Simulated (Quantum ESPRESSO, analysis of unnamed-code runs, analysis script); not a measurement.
**How much does a low cutoff cost B_Al in AlN (P6_3mc)? (Quantum ESPRESSO)**

Aim: the levels and formation energies of B_Al in AlN (P6_3mc), first at a low plane-wave cutoff, which gives cheap structures, then at a higher one. The model is a cell of 72 host atoms with 1 Al taken out and 1 B put in.

Main program and level: Quantum ESPRESSO 7.5; two cutoffs on one cell.

## Step 1: Set-up

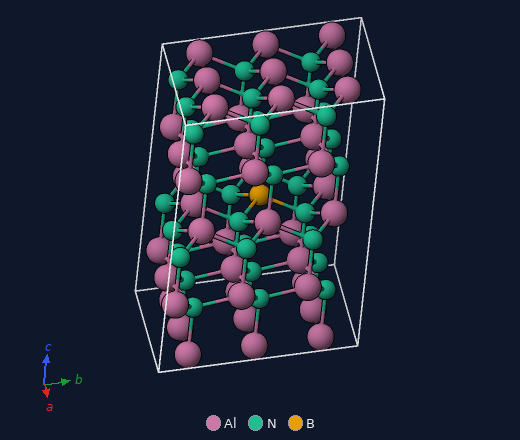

Start, viewed slightly off an axis; aluminium pink, nitrogen teal, boron orange. Some periodic images of atoms are drawn too.

The cell holds 72 atoms: 35 Al, 36 N and 1 B. Cell: a = 9.345 Å, b = 9.345 Å, c = 9.978 Å, α = 90.0°, β = 90.0°, γ = 120.0°. It derives from AlN (space group P6_3mc). Nearest the centre at fractional (0.444, 0.556, 0.500): B34 at 0.00 Å, N11 at 1.89 Å, N43 at 1.89 Å, N35 at 1.89 Å, N40 at 1.90 Å, Al9 at 3.08 Å, Al13 at 3.08 Å, Al45 at 3.08 Å.

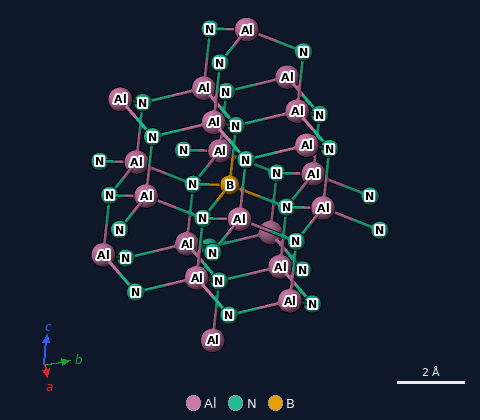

The atoms within 5 Å of the centre.

As a file:

```
CELL_PARAMETERS angstrom
9.34497 0.00000 0.00000
-4.67248 8.09298 0.00000
0.00000 0.00000 9.97783
ATOMIC_POSITIONS crystal
Al 0.22222 0.11111 0.24956
Al 0.11111 0.22222 0.49956
N 0.22222 0.11111 0.44044
N 0.11111 0.22222 0.19044
Al 0.22222 0.11111 0.74956
Al 0.11111 0.22222 0.99956
N 0.22222 0.11111 0.94044
N 0.11111 0.22222 0.69044
Al 0.22222 0.44444 0.24956
Al 0.11111 0.55556 0.49956
N 0.22222 0.44444 0.44044
N 0.11111 0.55556 0.19044
Al 0.22222 0.44444 0.74956
Al 0.11111 0.55556 0.99956
N 0.22222 0.44444 0.94044
N 0.11111 0.55556 0.69044
Al 0.22222 0.77778 0.24956
Al 0.11111 0.88889 0.49956
N 0.22222 0.77778 0.44044
N 0.11111 0.88889 0.19044
Al 0.22222 0.77778 0.74956
Al 0.11111 0.88889 0.99956
N 0.22222 0.77778 0.94044
N 0.11111 0.88889 0.69044
Al 0.55556 0.11111 0.24956
Al 0.44444 0.22222 0.49956
N 0.55556 0.11111 0.44044
N 0.44444 0.22222 0.19044
Al 0.55556 0.11111 0.74956
Al 0.44444 0.22222 0.99956
N 0.55556 0.11111 0.94044
N 0.44444 0.22222 0.69044
Al 0.55556 0.44444 0.24956
B 0.44444 0.55556 0.49956
N 0.55556 0.44444 0.44044
N 0.44444 0.55556 0.19044
Al 0.55556 0.44444 0.74956
Al 0.44444 0.55556 0.99956
N 0.55556 0.44444 0.94044
N 0.44444 0.55556 0.69044
Al 0.55556 0.77778 0.24956
Al 0.44444 0.88889 0.49956
N 0.55556 0.77778 0.44044
N 0.44444 0.88889 0.19044
Al 0.55556 0.77778 0.74956
Al 0.44444 0.88889 0.99956
N 0.55556 0.77778 0.94044
N 0.44444 0.88889 0.69044
Al 0.88889 0.11111 0.24956
Al 0.77778 0.22222 0.49956
N 0.88889 0.11111 0.44044
N 0.77778 0.22222 0.19044
Al 0.88889 0.11111 0.74956
Al 0.77778 0.22222 0.99956
N 0.88889 0.11111 0.94044
N 0.77778 0.22222 0.69044
Al 0.88889 0.44444 0.24956
Al 0.77778 0.55556 0.49956
N 0.88889 0.44444 0.44044
N 0.77778 0.55556 0.19044
Al 0.88889 0.44444 0.74956
Al 0.77778 0.55556 0.99956
N 0.88889 0.44444 0.94044
N 0.77778 0.55556 0.69044
Al 0.88889 0.77778 0.24956
Al 0.77778 0.88889 0.49956
N 0.88889 0.77778 0.44044
N 0.77778 0.88889 0.19044
Al 0.88889 0.77778 0.74956
Al 0.77778 0.88889 0.99956
N 0.88889 0.77778 0.94044
N 0.77778 0.88889 0.69044
```

The host's dielectric constants go in as inputs: (4.51, 4.51, 4.73) along x, y and z for the electrons alone, (8.19, 8.19, 9.69) along x, y and z with the ions, from a response run on this crystal (DFPT, PBEsol, ph.x of Quantum ESPRESSO) at that run's own cell.

The cell's shortest repeat is 9.3 Å.

## Step 2: The charge states at 27 Ry

Each charge needs its own total energy at its own relaxed structure. The first state starts from small random displacements of the atoms near the defect, and the others from the structure of a charge already relaxed. A uniform background keeps charged cells neutral.

Method: Quantum ESPRESSO plane-wave DFT, PBEsol, GBRV 1.5 PBEsol potentials. One state in full; the table below says how the others differ.

The input, pw.in:

```
&CONTROL
  calculation = 'relax'
  prefix = 'pwscf'
  outdir = './tmp'
  pseudo_dir = './pseudo'
  tprnfor = .true.
  disk_io = 'low'
  nstep = 70
  forc_conv_thr = 0.0019
  etot_conv_thr = 0.0001
/
&SYSTEM
  ibrav = 0
  nat = 72
  ntyp = 3
  ecutwfc = 27
  ecutrho = 216
  nbnd = 149
  occupations = 'fixed'
  nspin = 2
  starting_magnetization(1) = 0.1667
  starting_magnetization(2) = 0.1
  starting_magnetization(3) = 0.1667
  tot_magnetization = 1
  tot_charge = -1
  nosym = .true.
/
&ELECTRONS
  conv_thr = 7d-08
  electron_maxstep = 100
  mixing_beta = 0.3
/
&IONS
  ion_dynamics = 'bfgs'
/
ATOMIC_SPECIES
Al    26.9815 al_pbesol_v1.uspp.F.UPF
N     14.0070 n_pbesol_v1.2.uspp.F.UPF
B     10.8100 b_pbesol_v1.4.uspp.F.UPF
CELL_PARAMETERS angstrom
   9.3449669904   -0.0000000009    0.0000000000
  -4.6724836455    8.0929788936    0.0000000000
   0.0000000000    0.0000000000    9.9778323648
ATOMIC_POSITIONS crystal
Al     0.2222604114    0.1114574617    0.2498425517
Al     0.1164399459    0.2259908113    0.5001791328
[... 6 atom lines left out ...]
Al     0.2278192826    0.4471087770    0.2544404915
Al     0.1167741780    0.5573820595    0.5001365684
N      0.2478985814    0.4577882397    0.4480172126
[... 1 atom line left out ...]
Al     0.2252969082    0.4457162540    0.7435141909
[... 19 atom lines left out ...]
Al     0.5527817264    0.4473758414    0.2545032519
B      0.4449291005    0.5555994037    0.5040570179
N      0.5431318316    0.4575525450    0.4481455284
[... 1 atom line left out ...]
Al     0.5546961347    0.4458416685    0.7435888200
[... 2 atom lines left out ...]
N      0.4450454599    0.5553600203    0.6687435136
Al     0.5524087970    0.7719696982    0.2544340865
[... 1 atom line left out ...]
N      0.5422178626    0.7521821254    0.4480885449
[... 1 atom line left out ...]
Al     0.5543842655    0.7750254946    0.7435213102
[... 26 atom lines left out ...]
N      0.7784154048    0.8885620435    0.6900929867
K_POINTS crystal
1
0.25 0.25 0.25 1.0
```

The input, pp_potential.in:

```
&INPUTPP
  prefix = 'pwscf'
  outdir = './tmp'
  filplot = 'potential.dat'
  plot_num = 11
/
&PLOT
  nfile = 1
  filepp(1) = 'potential.dat'
  iflag = 3
  output_format = 6
  fileout = 'potential.cube'
/
```

Run with:

```bash
> OMP_NUM_THREADS=1 mpirun -n 4 pw.x -in pw.in > pw.out
> OMP_NUM_THREADS=1 mpirun -n 4 pp.x -in pp_potential.in > pp_potential.out
```

The program printed:

```text
[shortened: banners, details of potentials and solvers, and blank lines are left out]
     Message from routine setup:
     the system is metallic, specify occupations
     bravais-lattice index     =            0
     lattice parameter (alat)  =      17.6594  a.u.
     unit-cell volume          =    5092.3587 (a.u.)^3
     number of atoms/cell      =           72
     number of atomic types    =            3
     number of electrons       =       289.00 (up: 145.00, down: 144.00)
     number of Kohn-Sham states=          149
     kinetic-energy cutoff     =      27.0000  Ry
     charge density cutoff     =     216.0000  Ry
     scf convergence threshold =      7.0E-08
     mixing beta               =       0.3000
     number of iterations used =            8  plain     mixing
     energy convergence thresh.=      1.0E-04
     force convergence thresh. =      1.9E-03
     Exchange-correlation= SLA  PW   PSX  PSC
                           (   1   4  10   8   0   0   0)
[...]
k = 0.2500 0.4330 0.2341 ( 12071 PWs)   bands (ev):
    -8.0684  -7.7937  -7.6260  -7.5468  -7.3186  -7.1906  -6.9012  -6.7945
[...]
highest occupied, lowest unoccupied level (ev):    11.1690   11.7286
!    total energy              =    -969.06711794 Ry
     estimated scf accuracy    <          4.7E-10 Ry
[...]
total magnetization       =     1.00 Bohr mag/cell
     absolute magnetization    =     1.06 Bohr mag/cell
     convergence has been achieved in   8 iterations
     Forces acting on atoms (cartesian axes, Ry/au):
     atom    1 type  1   force =    -0.00032696   -0.00036474    0.00003246
[...]
Total force =     0.005736     Total SCF correction =     0.000025
[...]
bfgs converged in  14 scf cycles and  13 bfgs steps
[...]
End of BFGS Geometry Optimization
     Final energy             =    -969.0671179393 Ry
[...]
ATOMIC_POSITIONS (crystal)
Al               0.2229698412        0.1117722021        0.2505832881
[...]
JOB DONE.
```

The job ended after 13 min (4 MPI ranks of Arm Neoverse V1, shared host; peak memory 1.2 GiB).

The runs, on 4 MPI ranks of Arm Neoverse V1, shared host:

```csv
charge,moment held (μB),k-points,occupations,outcome,force calls,largest force component (eV/Å),time
0,no spin,"one point at (¼, ¼, ¼)",fixed,converged,11,0.028,4.6 min
−1,1,"one point at (¼, ¼, ¼)",fixed,converged,14,0.037,13 min
+1,1,"one point at (¼, ¼, ¼)",fixed,converged,4,0.033,3.8 min
```

## Step 3: The charge states at 40 Ry

Each charge needs its own total energy at its own relaxed structure. These runs start from structures relaxed at a lower cutoff in the same cell. A uniform background keeps charged cells neutral.

Method: Quantum ESPRESSO plane-wave DFT, PBEsol, GBRV 1.5 PBEsol potentials. One state in full; the table below says how the others differ.

The input, pw.in:

```
&CONTROL
  calculation = 'relax'
  prefix = 'pwscf'
  outdir = './tmp'
  pseudo_dir = './pseudo'
  tprnfor = .true.
  disk_io = 'low'
  nstep = 70
  forc_conv_thr = 0.00097
  etot_conv_thr = 0.0001
/
&SYSTEM
  ibrav = 0
  nat = 72
  ntyp = 3
  ecutwfc = 40
  ecutrho = 324
  nbnd = 149
  occupations = 'fixed'
  nspin = 2
  starting_magnetization(1) = 0.1667
  starting_magnetization(2) = 0.1
  starting_magnetization(3) = 0.1667
  tot_magnetization = 1
  tot_charge = -1
  nosym = .true.
/
&ELECTRONS
  conv_thr = 7d-08
  electron_maxstep = 100
  mixing_beta = 0.3
/
&IONS
  ion_dynamics = 'bfgs'
/
ATOMIC_SPECIES
Al    26.9815 al_pbesol_v1.uspp.F.UPF
N     14.0070 n_pbesol_v1.2.uspp.F.UPF
B     10.8100 b_pbesol_v1.4.uspp.F.UPF
CELL_PARAMETERS angstrom
   9.3449669907   -0.0000000009    0.0000000000
  -4.6724836458    8.0929788935    0.0000000000
   0.0000000000    0.0000000000    9.9778323650
ATOMIC_POSITIONS crystal
Al     0.2229698412    0.1117722021    0.2505832881
Al     0.1181153470    0.2269229207    0.4993994418
[... 6 atom lines left out ...]
Al     0.2280902688    0.4478447870    0.2552010608
[... 1 atom line left out ...]
N      0.2473925518    0.4590860733    0.4488668044
[... 1 atom line left out ...]
Al     0.2250034098    0.4461337971    0.7443710874
[... 19 atom lines left out ...]
Al     0.5553750431    0.4443569985    0.2591316545
B      0.4423156110    0.5580123956    0.5032808462
N      0.5341324545    0.4658336284    0.4510892922
[... 1 atom line left out ...]
Al     0.5541078512    0.4461389348    0.7420155884
[... 2 atom lines left out ...]
N      0.4435592935    0.5568738282    0.6712792844
Al     0.5520090661    0.7717270387    0.2550070225
Al     0.4420467155    0.8807174116    0.5010206242
N      0.5407240779    0.7522413717    0.4485321506
[... 1 atom line left out ...]
Al     0.5540898575    0.7752753608    0.7449815540
[... 26 atom lines left out ...]
N      0.7778671940    0.8883914229    0.6901216960
K_POINTS crystal
1
0.25 0.25 0.25 1.0
```

pp_potential.in is that of step 2.

The program printed:

```text
[shortened: banners, details of potentials and solvers, and blank lines are left out]
[banner, memory and clock lines left out]
     Message from routine setup:
     the system is metallic, specify occupations
     bravais-lattice index     =            0
     lattice parameter (alat)  =      17.6594  a.u.
     unit-cell volume          =    5092.3587 (a.u.)^3
     number of atoms/cell      =           72
     number of atomic types    =            3
     number of electrons       =       289.00 (up: 145.00, down: 144.00)
     number of Kohn-Sham states=          149
     kinetic-energy cutoff     =      40.0000  Ry
     charge density cutoff     =     324.0000  Ry
     scf convergence threshold =      7.0E-08
     mixing beta               =       0.3000
     number of iterations used =            8  plain     mixing
     energy convergence thresh.=      1.0E-04
     force convergence thresh. =      9.7E-04
     Exchange-correlation= SLA  PW   PSX  PSC
[...]
Self-consistent Calculation
[...]
k = 0.2500 0.4330 0.2341 ( 21770 PWs)   bands (ev):
    -8.0610  -7.7787  -7.6124  -7.5279  -7.2985  -7.1800  -6.8817  -6.7749
[...]
k = 0.2500 0.4330 0.2341 ( 21770 PWs)   bands (ev):
    -8.0402  -7.7654  -7.5978  -7.5190  -7.2891  -7.1604  -6.8705  -6.7640
[...]
highest occupied, lowest unoccupied level (ev):    11.1861   11.7401
!    total energy              =    -969.73268689 Ry
[...]
convergence has been achieved in   7 iterations
     Forces acting on atoms (cartesian axes, Ry/au):
     atom    1 type  1   force =     0.00016299    0.00002538   -0.00013909
[...]
Total force =     0.002597     Total SCF correction =     0.000031
[...]
bfgs converged in   3 scf cycles and   2 bfgs steps
[...]
End of BFGS Geometry Optimization
     Final energy             =    -969.7326868891 Ry
[...]
ATOMIC_POSITIONS (crystal)
Al               0.2229252009        0.1117279353        0.2505805360
[key lines of the parts left out:]
total magnetization       =     1.00 Bohr mag/cell
```

Run time: 4.6 min. Hardware: 4 MPI ranks; peak memory 2 GiB; 18 min of CPU time.

The runs, on 4 MPI ranks of Arm Neoverse V1, shared host:

```csv
charge,moment held (μB),k-points,occupations,outcome,force calls,largest force component (eV/Å),time
0,no spin,"one point at (¼, ¼, ¼)",fixed,converged,2,0.021,93 s
−1,1,"one point at (¼, ¼, ¼)",fixed,converged,3,0.016,4.6 min
+1,1,"one point at (¼, ¼, ¼)",fixed,converged,4,0.013,5.9 min
```

## Step 4: Corrections

A charged cell interacts with its periodic copies and the background. The energy of a point charge, screened by the host's static dielectric constant, removes the leading part. The potential at far atoms (Gaussian weight of 0.7 Å), less the host's and less the model's, gives a shift, which enters times the charge. Each cutoff has its own host run, band edges and elemental references.

The cutoff of 27 Ry, by state, in eV:

```csv
charge,moment (μB),"energy over the host, electrons at the valence top",point-charge term,shift at far sites,its spread,correction
0,0,6.372,0.000,-0.034,0.043,0.000
−1,1,11.024,0.261,0.024,0.080,0.237
+1,1,6.655,0.261,-0.128,0.057,0.133
```

The cutoff of 40 Ry, by state, in eV:

```csv
charge,moment (μB),"energy over the host, electrons at the valence top",point-charge term,shift at far sites,its spread,correction
0,0,6.312,0.000,-0.035,0.044,0.000
−1,1,10.976,0.261,0.024,0.082,0.237
+1,1,6.598,0.261,-0.128,0.058,0.133
```

## Step 5: Side by side

Gap and levels in eV, each from its own valence top; in brackets without the correction:

```csv
cutoff,gap,(+1/0),(0/−1)
27 Ry,4.038,-0.417 (-0.284),4.889 (4.652)
40 Ry,4.075,-0.419 (-0.286),4.901 (4.664)
```

Formation energies in eV, Fermi level at the valence top, the exchanged atoms taken from or given to their elements:

```csv
charge,27 Ry,40 Ry,difference
+1,2.557,2.547,-0.010
0,2.140,2.127,-0.013
−1,7.029,7.028,-0.001
```

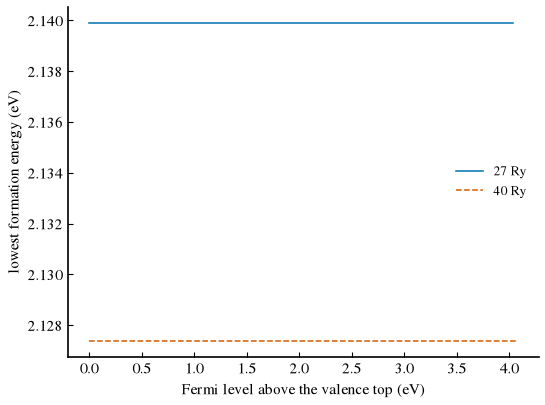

Lowest formation energy against the Fermi level, by cutoff.

## Step 6: What came out

```yaml
difference_in_the_gap: 0.037 eV
largest_difference_in_a_level: 0.012 eV
largest_difference_in_a_formation_energy: 0.013 eV
```

In words: The corrected levels differ by at most 0.012 eV, at (0/−1), the gaps by 0.037 eV and the formation energies by 0.013 eV. The cutoff of 27 Ry gives no stable level inside the gap between charges −1 and +1 (the lowest state changes at (+1/0) -0.42 and (0/−1) 4.89 eV), in a gap of 4.04 eV. The cutoff of 40 Ry gives no stable level inside the gap between charges −1 and +1 (the lowest state changes at (+1/0) -0.42 and (0/−1) 4.90 eV), in a gap of 4.08 eV. From the first structures the second relaxations gained under 0.001 eV. The remarks that follow take the numbers of the cutoff of 40 Ry. Of the steps between neighbouring charges, (+1/0) (-0.42 eV) and (0/−1) (4.90 eV) lie outside the gap. Where such a step puts a carrier into a host band, it costs more at these k-points than at the band edge (no band-filling term is applied), and its value means little; where the carrier stays bound, the too small gap or a large relaxation puts the step outside. At charge +1 the farther half of the atoms holds 45 % of the site moments, so the unpaired carrier is spread over the cell. At this k-point the host supercell misses the unit cell's energy on a dense mesh by 0.016 eV an atom, so the levels may move on a mesh. At charge +1 the lowest empty level stands within 0.1 eV of the host's valence top or under it, so that hole isn't clearly bound. Under N-rich conditions the lowest formation energy of the charges run is negative for Fermi levels from 0.00 to 4.08 eV. The foreign element is taken from its own standard phase; compounds that it forms with the host's elements would lower its chemical potential, for oxides and fluorides by several eV, and raise these energies as much. Where the chemical potentials rest on the N2 molecule, as in the limit rich in that element, it is taken at 0 K, with no correction of the binding and no zero-point energy. Core time for the states listed: 87 min with the cutoff of 27 Ry, the first from displaced ideal sites and the others chained to it, 48 min with the cutoff of 40 Ry from relaxed ones, on shared hosts. Two cutoffs alone don't show that the higher one is converged. Keep in mind: one k-point off the zone centre stands for the whole zone; PBEsol makes the gap too small and tends to spread out bound carriers.

[Logs are printed without paths, hosts, clocks, repeated set-up lines and the standing remarks that a program may print on its own settings, such as how far it seeks lower states.]

[Hosts, paths, dates, database ids (printed as entryN), source tags and the programs' standing remarks are cut or masked in the printed files.]

[Where a table of states has a column of steps, it counts the stored structures, which are thinned; the runs took as many ionic steps or more.]

[For some hosts the program warned that the k-mesh of the response run may be too coarse for force constants and the static dielectric constant; such warnings are not shown here.]
